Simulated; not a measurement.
# Geometry relaxation of CoSi2

System: CoSi2 (3 atoms in the cell).
Method: DFT PBE, scalar-relativistic, plane waves, PAW, no spin polarisation.

The structure was made by swapping elements on the sites of another compound; it need not be a known phase. It belongs to a series of runs on one base structure; here: Ni -> Co on all its sites, cell and atoms relaxed. Figures and captions count atoms from 1; the log counts them from 0 in places.

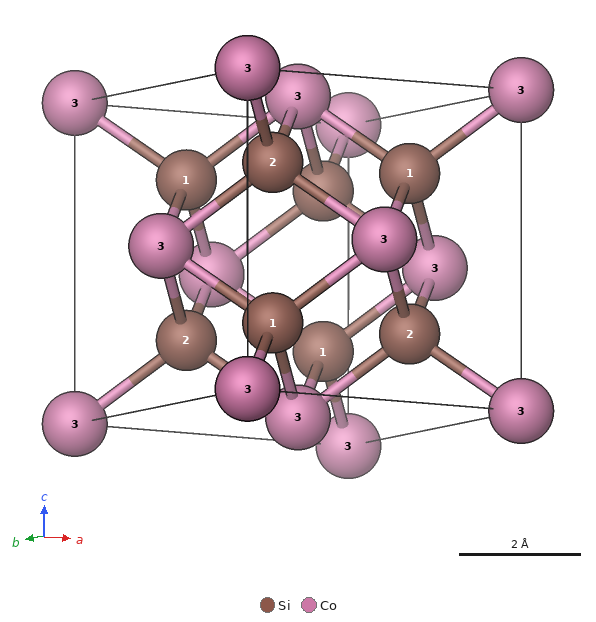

*The structure as given in the input (ball-and-stick view of the cell 4 times as large as that of the calculation, set on its symmetry axes, seen at an oblique angle; atoms are numbered from 1 in the order of the input).*

Near neighbours in the crystal (not all of them lie inside the picture): Si has 4 Co at 2.32 Å; Co has 8 Si at 2.32 Å.

## Input
```yaml
crystal:
  lattice:
    - [0.0, 2.6803821613, 2.6803821613]
    - [2.6803821613, 0.0, 2.6803821613]
    - [2.6803821613, 2.6803821613, 0.0]
  atoms:
    - { symbol: Si, position: [0.25, 0.25, 0.25] }
    - { symbol: Si, position: [0.75, 0.75, 0.75] }
    - { symbol: Co, position: [0.0, 0.0, 0.0] }
basis:
  ecutwfc: 420
kpoints:
  mp_grid: { grid: [14, 14, 14] }
hamiltonian:
  xc: pbe
scf:
  occupations: { method: gaussian, width: 0.1 }
output:
  forces: true
  stress: true
  eigenvalues: true
relax:
  adjacent_minimum: "off"
  f_tol: 0.01
  max_steps: 60
  cell: { stress_tol: 0.1 }
```

Launched with:
```bash
dft run input.yaml --threads 1 --pin off --max-ram 2560MiB --backend cpu --events-out ev --progress --plain --runs-dir out
```

## What the program printed
```
Engine: dft, x86_64-unknown-linux-gnu
Pseudopotentials: kind: paw
Pseudopotential: Si, paw, valence charge 4, recommended cutoff 420 eV (normal), Si.paw
Pseudopotential: Co, paw, valence charge 17, recommended cutoff 420 eV (normal), Co.paw
Functional definition: PBE
  parameter kappa = 0.804
  parameter beta = 0.06672455060314922
  exchange = pbe_x(kappa = kappa, mu = beta*pi^2/3)
  correlation = pbe_c(beta = beta)
Crystal: 3 atoms, lattice volume = 38.514 Å³
Basis set: ecut = 420 eV, 749 PW (Γ), exchange–correlation on 54×54×54 points (8 copies of the dense FFT grid, shifted against one another)
Bands: 17, of which v1, the nominal top of the filled ones, is band 13 counted from 1 (12 counted from 0)
Symmetry: 48 space group operations
Space group: Fm-3m (ITA 225), of the structure as read, at distance tolerance 3.4e-5 Å
k-points: 104 of 2744
Non-local potential: Si, projectors of the file, l = 0: 2, l = 1: 2, l = 2: 2
Non-local potential: Co, projectors of the file, l = 0: 3, l = 1: 2, l = 2: 3, l = 3: 1
PAW form: soft (Blöchl's): semilocal exchange-correlation on the pseudo side does not see the compensation charge
PAW one-centre angular grid: Si, 110 points (default); XC on 64 Gauss nodes
PAW one-centre angular grid: Co, 590 points (default); XC on 64 Gauss nodes
Initial density: superposition of atomic densities (neutral atoms: chi_scale 0, normalization atom), corrected by the library's trained network
Initial wavefunctions: pseudopotential atomic-orbital guess
Functional: x = pbe(κ = 0.804, μ = 0.2195149727645171), c = pbe(β = 0.06672455060314922)
SCF iter   1: F=—  HF=-6399.178914 eV  |F-HF|=—  |Δ(HF+E_count)|=         —  Δρ=6.29e-3  dr2=1.52e-2  ethr=1.77e-3  ⟨swp⟩=5.1  Hψ=9098  notcnv=0
preconditioner: auto → Kerker (q_TF=auto, 2.539 Å⁻¹)  [metal: Δε(μ)=0.005 eV  Ē_g=8.135 eV  σ=0.100 eV  W_gap=0.03  n_scr=14 (ndim 8)  ℏωp=24.7 eV  f_vac=0.002  D(μ)=1.03/eV (n_scr^D=8)]
SCF iter   2: F=—  HF=-6399.178195 eV  |F-HF|=—  |Δ(HF+E_count)|=   7.19e-4  Δρ=3.25e-3  dr2=4.99e-3  ethr=6.07e-5  ⟨swp⟩=1.0  Hψ=2604  notcnv=0
SCF iter   3: F=—  HF=-6399.178023 eV  |F-HF|=—  |Δ(HF+E_count)|=   1.72e-4  Δρ=9.15e-4  dr2=2.25e-4  ethr=2.00e-5  ⟨swp⟩=1.8  Hψ=2285  notcnv=0
SCF iter   4: F=—  HF=-6399.178087 eV  |F-HF|=—  |Δ(HF+E_count)|=   6.33e-5  Δρ=5.14e-4  dr2=7.70e-5  ethr=8.99e-7  ⟨swp⟩=2.2  Hψ=2855  notcnv=0
SCF iter   5: F=—  HF=-6399.178086 eV  |F-HF|=—  |Δ(HF+E_count)|=   1.21e-6  Δρ=1.17e-4  dr2=6.27e-6  ethr=3.08e-7  ⟨swp⟩=1.9  Hψ=2277  notcnv=0
SCF iter   6: F=—  HF=-6399.178090 eV  |F-HF|=—  |Δ(HF+E_count)|=   4.08e-6  Δρ=1.38e-4  dr2=4.85e-6  ethr=2.51e-8  ⟨swp⟩=2.5  Hψ=2594  notcnv=0
SCF iter   7: F=—  HF=-6399.178089 eV  |F-HF|=—  |Δ(HF+E_count)|=   1.40e-7  Δρ=2.16e-5  dr2=1.46e-7  ethr=1.94e-8  ⟨swp⟩=2.2  Hψ=2401  notcnv=0
SCF iter   8: F=-6399.178089 eV  HF=-6399.178089 eV  |F-HF|=1.64e-8  |Δ(HF+E_count)|=   7.14e-9  Δρ=9.16e-6  dr2=2.00e-8  ethr=4.00e-10  ⟨swp⟩=4.9  Hψ=6067  notcnv=0
SCF 1 converged in 8 iterations: F = -6399.178089 eV  dr2 = 2.00e-8
  greatest PAW one-centre occupation: 1.000 electrons in one spin orbital (limit 2), on the Co atom at site 2 (counted from 0), in its partial waves of l = 0
relax step   1: F+E_penalty+E_count = -6399.17808944 eV  Δ(F+E_penalty+E_count) = +0.000e0 eV  max|allowed force component| = 4.626e-17 eV/Å  Δτ_max = 0.0000 Å  P = -0.089 GPa  Ω = 38.514 Å³  (8 SCF iters, dr2 threshold 1.00e-7 eV, accepted)
Initial density: handed on by an earlier stage of this run
Initial wavefunctions: pseudopotential atomic-orbital guess (no wavefunctions were taken with the density)
iter 1 solved again at ethr=8.25e-7 eV; its pass at ethr=3.10e-3 eV (dr2=2.06e-4 eV) is discarded
SCF iter   1: F=—  HF=-6399.178098 eV  |F-HF|=—  |Δ(HF+E_count)|=         —  Δρ=1.02e-5  dr2=2.49e-8  ethr=8.25e-7  ⟨swp⟩=3.0  Hψ=13491  notcnv=0
eigensolver tolerance schedule: the retry pair's looser diagonalisation over-reported the residual by 8284.93 of it (diagonalisation noise at an unbounded share of the residual, at the tolerance the schedule requests for it); recorded, not acted on — ethr = c·dr2/N_el stays at c = 1.0e-1
preconditioner: auto → Kerker (q_TF=auto, 2.539 Å⁻¹)  [metal: Δε(μ)=0.013 eV  Ē_g=8.154 eV  σ=0.100 eV  W_gap=0.07  n_scr=14 (ndim 8)  ℏωp=24.7 eV  f_vac=0.000  D(μ)=1.03/eV (n_scr^D=8)]
SCF iter   2: F=—  HF=-6399.178089 eV  |F-HF|=—  |Δ(HF+E_count)|=   9.05e-6  Δρ=2.32e-6  dr2=1.69e-9  ethr=9.96e-11  ⟨swp⟩=2.7  Hψ=3273  notcnv=0
SCF iter   3: F=—  HF=-6399.178089 eV  |F-HF|=—  |Δ(HF+E_count)|=  1.64e-10  Δρ=8.88e-7  dr2=3.13e-10  ethr=6.75e-12  ⟨swp⟩=1.1  Hψ=1774  notcnv=0
iter 4 did not close the SCF: its close was put off for the readings that it lacked (scf_convergence_deferred on its scf_iter line)
SCF iter   4: F=-6399.178089 eV  HF=-6399.178089 eV  |F-HF|=3.64e-12  |Δ(HF+E_count)|=  1.27e-11  Δρ=2.08e-7  dr2=1.12e-11  ethr=1.25e-12  ⟨swp⟩=2.5  Hψ=2517  notcnv=0
iter 5 did not close the SCF: its close was put off for the readings that it lacked (scf_convergence_deferred on its scf_iter line)
SCF iter   5: F=-6399.178089 eV  HF=-6399.178089 eV  |F-HF|=9.09e-13  |Δ(HF+E_count)|=  4.55e-12  Δρ=4.80e-8  dr2=1.05e-12  ethr=1.00e-12  ⟨swp⟩=1.0  Hψ=1768  notcnv=0
iter 6 did not close the SCF: its close was put off for the readings that it lacked (scf_convergence_deferred on its scf_iter line)
SCF iter   6: F=-6399.178089 eV  HF=-6399.178089 eV  |F-HF|=0.00e0  |Δ(HF+E_count)|=  9.09e-13  Δρ=1.10e-8  dr2=8.38e-14  ethr=1.00e-12  ⟨swp⟩=1.0  Hψ=1768  notcnv=0
iter 7 did not close the SCF: its close was put off for the readings that it lacked (scf_convergence_deferred on its scf_iter line)
SCF iter   7: F=-6399.178089 eV  HF=-6399.178089 eV  |F-HF|=1.82e-12  |Δ(HF+E_count)|=  9.09e-13  Δρ=5.36e-9  dr2=1.72e-14  ethr=1.00e-12  ⟨swp⟩=1.0  Hψ=1768  notcnv=0
SCF iter   8: F=-6399.178089 eV  HF=-6399.178089 eV  |F-HF|=0.00e0  |Δ(HF+E_count)|=    0.00e0  Δρ=3.72e-10  dr2=6.39e-17  ethr=1.00e-12  ⟨swp⟩=1.0  Hψ=3953  notcnv=0
SCF 2 converged in 8 iterations: F = -6399.178089 eV  dr2 = 6.39e-17
relax step   2: F+E_penalty+E_count = -6399.17808945 eV  Δ(F+E_penalty+E_count) = -1.452e-8 eV  max|allowed force component| = 4.318e-17 eV/Å  Δτ_max = 0.0000 Å  P = -0.090 GPa  Ω = 38.514 Å³  stress off target by 8.98e-2 GPa  SCF on the basis re-selected at this cell (its energy is not comparable with the rows above)  (8 SCF iters)
```

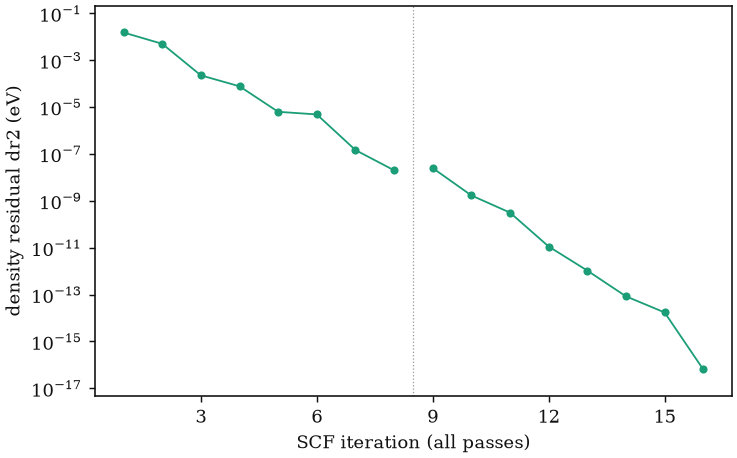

*Convergence of the self-consistent field: density residual dr2 against the SCF iteration. The dotted lines part the SCF passes of the relaxation: geometry steps, rejected trials and re-solves on a re-selected basis.*

The passes take 8 and 8 iterations.

```
basis re-selected at this cell: Δ(F+E_penalty+E_count) = -1.452e-8 eV, ΔP = -0.000 GPa vs the last step (what re-selecting the basis moved, of the pressure what is left beyond the Pulay correction that the steps carried, after the strain that the cell walked since its last selection, with what the two solves' SCF thresholds leave and, on support functions, any second-order correction that the steps lacked; it is no measure of the basis error at this ecutwfc). This SCF's stress stands 8.98e-2 GPa from its target on what of the cell is left free (relax.cell.stress_tol is 1.00e-1 GPa) and its largest allowed force component is 4.32e-17 eV/Å (relax.f_tol is 1.00e-2 eV/Å): within both
SCF converged after 8 iterations
Free energy (F): -6399.178089 eV
Harris-Foulkes:  -6399.178089 eV  (|F-HF|=0.00e0)
Internal energy: -6399.172929 eV  (E = F + TS)
E sigma→0 (E₀):  -6399.175509 eV
Entropy (-TS):   -0.005160 eV (-1.720 meV/atom)
Fermi energy:    12.854357 eV
--- Per-component energies (eV) ---
  E_band       = -285.054408
  E_kinetic    = 547.308205
  E_local      = -4099.151898  (includes V_loc(G=0)·N_el)
  E_nonlocal   = 501.198800
  E_hartree    = 1783.321628
  E_xc         = -274.019656
  E_vxc        = -305.149222  (∫ρ·V_xc dr)
  E_paw        = -2541.404261  (= ΣΔE_a)
  E_vpaw       = -495.903709  (= ΣTr[D̂ρ^β])
  E_aug_tail   = 0.000159  (compensation charges beyond the density's cutoff)
  E_ewald      = -2316.425907
  E_smearing   = -0.005160  (= −TS)
  E_closure    = -0.000000  (closes the sum)
  Σ components = -6399.178089   (vs F -6399.178089, Δ=0.00e0)
--- Forces (eV/Å), atoms counted from 1 ---
  atom   1  Si     0.00000000    -0.00000000     0.00000000
  atom   2  Si    -0.00000000    -0.00000000    -0.00000000
  atom   3  Co     0.00000000    -0.00000000     0.00000000
  max |Σ_I F_I| component: 4.63e-17 eV/Å
--- Stress (GPa, compression-positive) ---
       -0.089786       0.000000      -0.000000
        0.000000      -0.089786       0.000000
       -0.000000       0.000000      -0.089786
  P = ⅓ Tr σ = -0.0898 GPa (-0.898 kbar)
--- Band table (eV; the first three rows and the last of 104) ---
  k-point 0: bands = ["-81.9076", "-45.2223", "-45.2223", "-45.2223", "-0.2777", "8.7683", "8.7683", "8.7683", "10.9455", "10.9455", "13.5713", "16.2646", "16.2646", "16.2646", "16.2659", "16.2659", "16.2659"]
  k-point 1: bands = ["-81.9075", "-45.2224", "-45.2223", "-45.2223", "-0.2003", "8.5721", "8.7962", "8.7962", "10.9215", "10.9215", "13.6527", "15.0155", "15.6208", "15.6208", "16.9316", "16.9316", "17.5739"]
  k-point 2: bands = ["-81.9076", "-45.2228", "-45.2224", "-45.2224", "0.0311", "8.0384", "8.8747", "8.8747", "10.8638", "10.8638", "13.3138", "14.5217", "14.9936", "14.9936", "17.2523", "17.2523", "17.9917"]
  k-point 103: bands = ["-81.9075", "-45.2241", "-45.2238", "-45.2232", "4.4886", "4.9976", "6.5103", "7.1774", "10.3907", "10.6721", "10.9007", "11.3972", "12.1418", "15.9000", "17.1174", "18.1459", "20.0414"]
--- Relaxed structure (1 steps of the walk, 1 accepted, 1 SCFs on fresh bases) ---
  F+E_penalty+E_count = -6399.17808945 eV   max|allowed force component| = 4.318e-17 eV/Å   (the final SCF, on the basis selected at the relaxed cell)
  cell:  # Å, volume = 38.5141 Å³
    - [0.0, 2.6803821613, 2.6803821613]
    - [2.6803821613, 0.0, 2.6803821613]
    - [2.6803821613, 2.6803821613, 0.0]
  atoms:
    - { symbol: Si, position: [0.25, 0.25, 0.25] }
    - { symbol: Si, position: [0.7500000000000001, 0.7500000000000001, 0.7500000000000001] }
    - { symbol: Co, position: [0.0, 0.0, 0.0] }
```

## Trajectory as extended XYZ (Å, eV, eV/Å), 2 frames, from step=1 to step=2
```
3
Lattice="0.0000 2.6804 2.6804 2.6804 0.0000 2.6804 2.6804 2.6804 0.0000" Properties=species:S:1:pos:R:3:forces:R:3 step=1 energy=-6399.17809 pressure_GPa=-0.09
Si    1.3402    1.3402    1.3402    0.0000   0.0000   0.0000
Si    4.0206    4.0206    4.0206    0.0000   0.0000   0.0000
Co    0.0000    0.0000    0.0000    0.0000   0.0000   0.0000
3
Lattice="0.0000 2.6804 2.6804 2.6804 0.0000 2.6804 2.6804 2.6804 0.0000" Properties=species:S:1:pos:R:3:forces:R:3 step=2 energy=-6399.17809 pressure_GPa=-0.09
Si    1.3402    1.3402    1.3402    0.0000   0.0000   0.0000
Si    4.0206    4.0206    4.0206    0.0000   0.0000   0.0000
Co    0.0000    0.0000    0.0000    0.0000   0.0000   0.0000
```

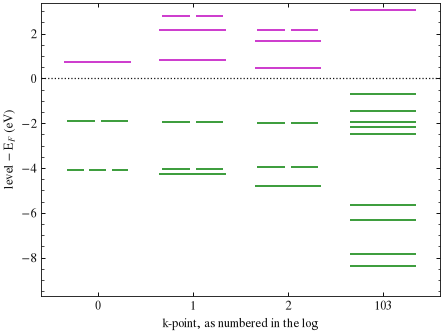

*Kohn–Sham levels near the Fermi level (dotted) at the few k-points that the log prints; levels within 0.02 eV of each other stand side by side.*

The system is metallic on the full mesh.

## Key numbers

```json
{"quantity": "outcome", "value": "converged"}
{"quantity": "space group (tolerance 0.01 Å)", "value": "Fm-3m (225)"}
{"quantity": "electrons treated", "value": "25"}
{"quantity": "free energy", "value": "−6399.1781 eV"}
{"quantity": "Fermi energy", "value": "12.854 eV"}
{"quantity": "gap on the k-point mesh", "value": "none (metallic)"}
{"quantity": "pressure", "value": "−0.09 GPa"}
{"quantity": "final volume", "value": "38.51 Å³"}
{"quantity": "largest force (length of the vector) at the end", "value": "under 0.001 eV/Å"}
{"quantity": "final cell", "value": "a = 3.791 Å, b = 3.791 Å, c = 3.791 Å, α = 60.00°, β = 60.00°, γ = 60.00°"}
{"quantity": "hardware", "value": "1 thread of Intel Xeon (Sapphire Rapids), 32 GiB of memory available, shared host"}
{"quantity": "wall time", "value": "6.9 s"}
{"quantity": "peak memory", "value": "0.43 GiB"}
```

The run has no spin polarisation, so a magnetic state may lie lower.
